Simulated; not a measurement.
## Run report: CH6O2Si2, single-point calculation

The run: single-point calculation of CH6O2Si2. Method and program: RKS LC-wPBE/def2-TZVPP.

The geometry comes from this level: PBE0-D4/def2-TZVP.

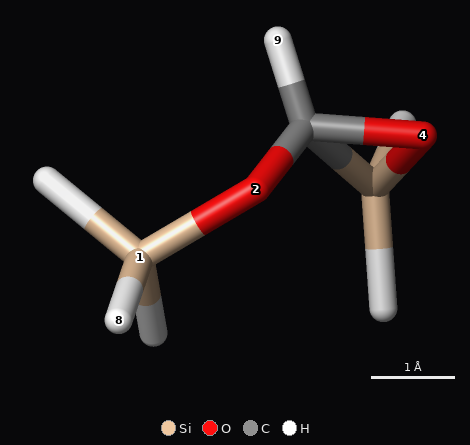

**Figure 1.** The structure (stick view, seen at a tilt; atoms are numbered from 1 in the order of the input). Bond lengths as drawn: C–H 1.09 Å, C–O 1.38 to 1.43 Å, C–Si 1.83 Å, H–Si 1.48 to 1.49 Å and O–Si 1.65 to 1.67 Å.

Input file
```yaml
crystal:
  periodic: [false, false, false]
  atoms:
    - {symbol: Si, position_ang: [-1.843525, 0.194687, 0.176823]}
    - {symbol: O, position_ang: [-0.512769, -0.282815, 1.029832]}
    - {symbol: C, position_ang: [0.750538, 0.174789, 0.714615]}
    - {symbol: O, position_ang: [1.754450, -0.841578, 0.824388]}
    - {symbol: Si, position_ang: [1.671456, -0.359666, -0.775144]}
    - {symbol: H, position_ang: [-2.083857, 1.654747, 0.325983]}
    - {symbol: H, position_ang: [-1.647792, -0.104245, -1.268126]}
    - {symbol: H, position_ang: [-2.982223, -0.570200, 0.730888]}
    - {symbol: H, position_ang: [1.012865, 1.066632, 1.286459]}
    - {symbol: H, position_ang: [2.855580, 0.349401, -1.308469]}
    - {symbol: H, position_ang: [1.090477, -1.338751, -1.716648]}
basis:
  gaussian: {orbitals: def2-TZVPP}
hamiltonian: {xc: {name: LC-wPBE}}
output: {orbitals: {seedname: orbitals}}
```

Run on 4 threads of Arm Neoverse V2, 23 GiB of memory available, shared host.

Command:
```bash
dft run in.yaml --threads 4 --pin off --events-out ev --progress --plain --max-ram 10444MiB
```

Log
```
Functional definition: LC-wPBE
  name "LC-wPBE"
  cite "Vydrov & Scuseria, J. Chem. Phys. 125, 234109 (2006) doi:10.1063/1.2409292"
  cite "Heyd & Scuseria, J. Chem. Phys. 120, 7274 (2004) doi:10.1063/1.1668634"
  cite "Ernzerhof & Perdew, J. Chem. Phys. 109, 3313 (1998) doi:10.1063/1.476928"
  cite "Perdew, Burke & Ernzerhof, Phys. Rev. Lett. 77, 3865 (1996) doi:10.1103/PhysRevLett.77.3865"
  parent pbe
  parameter omega = 0.4/bohr
  exchange = pbe_x_sr(omega) + exact_x_lr(omega)
  correlation = pbe_c
1412 factors; their error is unknown
464 factors; integrals over basis functions are off by at most 2.7e-5 eV
mean field evaluation 1: about -20972.5541 eV, gradient 5.9e1 eV
mean field evaluation 2: about -20969.9034 eV, gradient 7.4e1 eV
mean field evaluation 4: about -20978.6639 eV, gradient 3.0e0 eV
mean field evaluation 8: about -20978.6789 eV, gradient 5.7e-2 eV
mean field evaluation 16: about -20978.6366 eV, gradient 5.5e-5 eV
mean field -20978.63655129 eV, -770.9506734293 hartree, gradient 3.0e-5 eV, S^2 0.000000; 0 other end points of the search recorded, 0 dependent functions left out
reference -20978.63655130 eV, -770.9506734296 hartree; 28, 28 occupied and 233, 233 virtual orbitals, 1412 factors
Total energy: -20978.63655130 eV, -770.9506734296 hartree
```

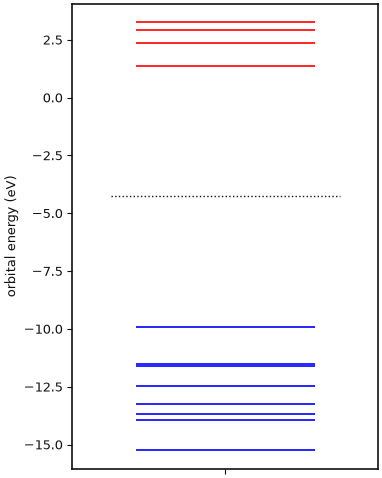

**Figure 2.** Orbital energies near the frontier; the dotted line parts filled from empty levels, and levels within 0.02 eV of each other stand side by side. Highest filled −9.91 eV, lowest empty 1.38 eV, 11.29 eV apart.

Summary

| quantity | value |
| --- | --- |
| outcome | converged |
| total energy | −20978.6366 eV |
| SCF solution under orbital rotations | stable |
| HOMO | −9.91 eV |
| LUMO | 1.38 eV |
| wall time | 2.9 s (CPU time 10 s) |
| peak memory | 0.52 GiB |
